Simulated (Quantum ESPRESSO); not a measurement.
**AlN (F-43m): pressure coefficients of the zone-centre modes**

How do the zone-centre modes of AlN (F-43m) shift under hydrostatic pressure?

Calculated with Quantum ESPRESSO 7.5; DFT LDA, scalar-relativistic, plane waves, PseudoDojo norm-conserving pseudopotentials.

## Step 1: The relaxed structure

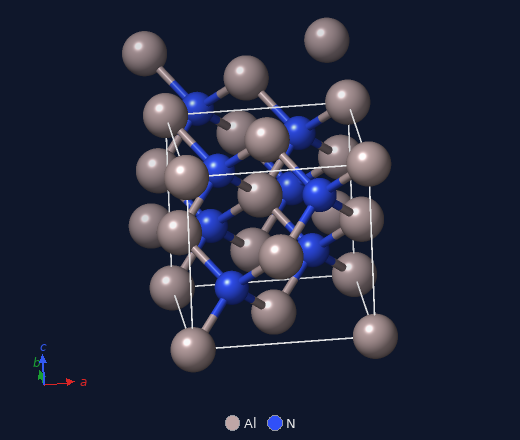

The cell as given, slightly off an axis (aluminium light grey, nitrogen blue). 1×2×1 cells are drawn. This picture shows the conventional cell, with its axes. Bonds to atoms that aren't drawn are left out. Some periodic images of atoms are drawn too.

This is the cell after its relaxation at this level of theory, not the database cell from which that began.

## Step 2: Runs at several pressures

At each target pressure cell and atoms are relaxed, then the response at Γ is solved (no LO-TO term, no sum rule). Modes are followed by their symmetry labels, the optical ones numbered from below. Cutoff 92 Ry, k mesh 8×8×8. The relaxations use a cutoff a fifth higher.

From the response at 20 GPa:

Output:

```text
[banners, grids, parts of the stress and lines that vanish by symmetry left out]
Program PHONON v.7.5
     Reading xml data from directory:

[...]
Exchange-correlation= PW
                           (   1   4   0   0   0   0   0)
[...]
kinetic-energy cut-off    =      92.0000  Ry
     charge density cut-off    =     368.0000  Ry
     convergence threshold     =      1.0E-18
[...]
Exchange-correlation= PW
                           (   1   4   0   0   0   0   0)
[...]
q = (   0.0000000   0.0000000   0.0000000 )
     25 Sym.Ops. (with q -> -q+G )
     G cutoff =  591.9496  (  15065 G-vectors)     FFT grid: ( 36, 36, 36)
     number of k points=    29
[...]
Mode symmetry, T_d (-43m)  point group:
[...]
Dielectric constant
[...]
End of electric fields calculation
          Dielectric constant in cartesian axis
          (       4.386065408       0.000000000      -0.000000000 )
          (       0.000000000       4.386065408      -0.000000000 )
          (       0.000000000      -0.000000000       4.386065408 )
          Effective charges (d Force / dE) in cartesian axis without acoustic sum rule applied (asr)
           atom    1  Al    Mean Z*:        2.51731
      Ex  (        2.51731       -0.00000       -0.00000 )
      Ey  (       -0.00000        2.51731        0.00000 )
      Ez  (       -0.00000        0.00000        2.51731 )
           atom    2  N     Mean Z*:       -2.52031
      Ex  (       -2.52031       -0.00000        0.00000 )
      Ey  (        0.00000       -2.52031        0.00000 )
      Ez  (        0.00000        0.00000       -2.52031 )
          Effective charges Sum: Mean:       -0.00300
[...]
Effective charges (d Force / dE) in cartesian axis with asr applied:
           atom    1  Al    Mean Z*:        2.51881
[...]
atom    2  N     Mean Z*:       -2.51881
[...]
Representation #   1 modes #   1   2   3
[...]
End of self-consistent calculation
     Convergence has been achieved
     Representation #   2 modes #   4   5   6
[...]
End of self-consistent calculation
     Convergence has been achieved
[...]
Dielectric constant in cartesian axis
          (       4.386065408       0.000000000      -0.000000000 )
          (       0.000000000       4.386065408      -0.000000000 )
          (       0.000000000      -0.000000000       4.386065408 )
          Effective charges (d Force / dE) in cartesian axis without acoustic sum rule applied (asr)
           atom    1  Al    Mean Z*:        2.51731
      Ex  (        2.51731       -0.00000       -0.00000 )
      Ey  (       -0.00000        2.51731        0.00000 )
      Ez  (       -0.00000        0.00000        2.51731 )
           atom    2  N     Mean Z*:       -2.52031
      Ex  (       -2.52031       -0.00000        0.00000 )
      Ey  (        0.00000       -2.52031        0.00000 )
      Ez  (        0.00000        0.00000       -2.52031 )
          Effective charges Sum: Mean:       -0.00300
[...]
Effective charges (d Force / dE) in cartesian axis with asr applied:
           atom    1  Al    Mean Z*:        2.51881
[...]
atom    2  N     Mean Z*:       -2.51881
[...]
q = (    0.000000000   0.000000000   0.000000000 )
[...]
freq (    1) =       0.052827 [THz] =       1.762107 [cm-1]
     freq (    2) =       0.052827 [THz] =       1.762107 [cm-1]
     freq (    3) =       0.052827 [THz] =       1.762107 [cm-1]
     freq (    4) =      22.483783 [THz] =     749.978283 [cm-1]
     freq (    5) =      22.483783 [THz] =     749.978283 [cm-1]
     freq (    6) =      22.483783 [THz] =     749.978283 [cm-1]
[...]
Mode symmetry, T_d (-43m)  point group:
     freq (   1-   3) =          1.8  [cm-1]   --> T_2  G_15 P_4   I+R
     freq (   4-   6) =        750.0  [cm-1]   --> T_2  G_15 P_4   I+R

   JOB DONE.
```

The run near 4.0 GPa is held back.

| pressure (GPa) | volume (Å³/atom) | T2 (cm⁻¹) |
| --- | --- | --- |
| -3.98 | 10.372 | 650.76 |
| 0.02 | 10.169 | 669.49 |
| 4.02 | 9.984 | ? |
| 8.02 | 9.814 | 703.98 |
| 12.03 | 9.656 | 719.99 |
| 16.03 | 9.510 | 735.29 |
| 20.03 | 9.374 | 749.98 |

## Step 3: The fit

With u = ln(V/V₀), counted from the first relaxed cell, a cubic through P(u) has the slope −B at u = 0, which gives B = 210 GPa. Polynomials ln ω = ln ω₀ − γ u + c u² + d u³ through the other rows give γ, and the pressure coefficient is dω/dP = γ ω₀ / B. The held-back run has u = -0.0184.

| mode | ω₀ (cm⁻¹) | γ | c | d | dω/dP (cm⁻¹/GPa) | secant from -4 to 8 GPa | predicted at 4.0 GPa |
| --- | --- | --- | --- | --- | --- | --- | --- |
| T2 | 669.5 | 1.426 | -0.41 | -0.2 | 4.54 | 4.43 | 687.2 |

## Step 4: The run that was held back

Output:

```text
[banners, grids, parts of the stress and lines that vanish by symmetry left out]
[banner, memory and clock lines left out]
Program PHONON v.7.5

[...]
Exchange-correlation= PW
                           (   1   4   0   0   0   0   0)
[...]
kinetic-energy cut-off    =      92.0000  Ry
     charge density cut-off    =     368.0000  Ry
     convergence threshold     =      1.0E-18
[...]
Exchange-correlation= PW
                           (   1   4   0   0   0   0   0)
[...]
q = (   0.0000000   0.0000000   0.0000000 )
     25 Sym.Ops. (with q -> -q+G )
     G cutoff =  617.3623  (  16145 G-vectors)     FFT grid: ( 36, 36, 36)
     number of k points=    29
[...]
Mode symmetry, T_d (-43m)  point group:
[...]
Dielectric constant
[...]
End of electric fields calculation
          Dielectric constant in cartesian axis
          (       4.470913257       0.000000000       0.000000000 )
          (       0.000000000       4.470913257      -0.000000000 )
          (       0.000000000      -0.000000000       4.470913257 )
          Effective charges (d Force / dE) in cartesian axis without acoustic sum rule applied (asr)
           atom    1  Al    Mean Z*:        2.52583
      Ex  (        2.52583        0.00000       -0.00000 )
      Ey  (        0.00000        2.52583        0.00000 )
      Ez  (       -0.00000        0.00000        2.52583 )
           atom    2  N     Mean Z*:       -2.52890
      Ex  (       -2.52890       -0.00000       -0.00000 )
      Ey  (       -0.00000       -2.52890       -0.00000 )
      Ez  (       -0.00000       -0.00000       -2.52890 )
[...]
Representation #   1 modes #   1   2   3
[...]
End of self-consistent calculation
     Convergence has been achieved
     Representation #   2 modes #   4   5   6
[...]
End of self-consistent calculation
     Convergence has been achieved
[...]
Dielectric constant in cartesian axis
          (       4.470913257       0.000000000       0.000000000 )
          (       0.000000000       4.470913257      -0.000000000 )
          (       0.000000000      -0.000000000       4.470913257 )
          Effective charges (d Force / dE) in cartesian axis without acoustic sum rule applied (asr)
           atom    1  Al    Mean Z*:        2.52583
      Ex  (        2.52583        0.00000       -0.00000 )
      Ey  (        0.00000        2.52583        0.00000 )
      Ez  (       -0.00000        0.00000        2.52583 )
           atom    2  N     Mean Z*:       -2.52890
      Ex  (       -2.52890       -0.00000       -0.00000 )
      Ey  (       -0.00000       -2.52890       -0.00000 )
      Ez  (       -0.00000       -0.00000       -2.52890 )
          Effective charges Sum: Mean:       -0.00306
[...]
Effective charges (d Force / dE) in cartesian axis with asr applied:
           atom    1  Al    Mean Z*:        2.52736
[...]
atom    2  N     Mean Z*:       -2.52736
[...]
q = (    0.000000000   0.000000000   0.000000000 )
[...]
freq (    1) =       0.063142 [THz] =       2.106189 [cm-1]
     freq (    2) =       0.063142 [THz] =       2.106189 [cm-1]
     freq (    3) =       0.063142 [THz] =       2.106189 [cm-1]
     freq (    4) =      20.601502 [THz] =     687.192127 [cm-1]
     freq (    5) =      20.601502 [THz] =     687.192127 [cm-1]
     freq (    6) =      20.601502 [THz] =     687.192127 [cm-1]
[...]
Mode symmetry, T_d (-43m)  point group:
     freq (   1-   3) =          2.1  [cm-1]   --> T_2  G_15 P_4   I+R
     freq (   4-   6) =        687.2  [cm-1]   --> T_2  G_15 P_4   I+R
```

It gives 687.19 (T2) cm⁻¹; the miss is 0.01 cm⁻¹.

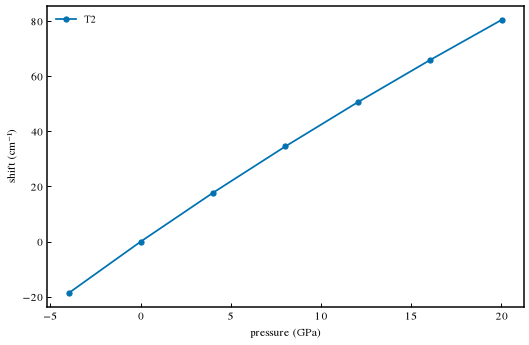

Shifts of the modes against pressure.

## Step 5: Outcome

```
pressure coefficient of T2 : 4.54 cm⁻¹/GPa
bulk modulus               : 210 GPa
```

The T2 mode of AlN (F-43m) shifts by 4.5 cm⁻¹ a GPa at zero pressure. These are harmonic values at zero temperature for the structure held in this symmetry; a run at Γ can't show instabilities elsewhere in the zone, and a change of phase was not looked for.

Measured cost of this study's runs, whether or not they are used above (LDA, AlN, 2 atoms, k-mesh 8×8×8, cutoff 92 Ry):

| program | run | hardware | runs | wall time |
| --- | --- | --- | --- | --- |
| Quantum ESPRESSO's pw.x | SCF | 4 MPI ranks of Arm Neoverse V1, shared host | 7 | 4 to 7.7 s each |
| Quantum ESPRESSO's ph.x | phonons by linear response | 4 MPI ranks of Arm Neoverse V1, shared host | 6 | 31 to 33 s each |
| Quantum ESPRESSO's ph.x | phonons by linear response | 4 MPI ranks of Arm Neoverse V1, overloaded host | 1 | 3.2 min |

Each time is that of one step. Some steps read the files of earlier runs, which need not all be listed here.

[Host names and launcher messages were left out of these logs when they were recorded.]

[Logs are printed without paths, hosts, clocks, repeated set-up lines and the standing remarks that a program may print on its own settings, such as how far it seeks lower states.]

[Hosts, paths, dates, database ids (printed as entryN), source tags and the programs' standing remarks are cut or masked in the printed files.]
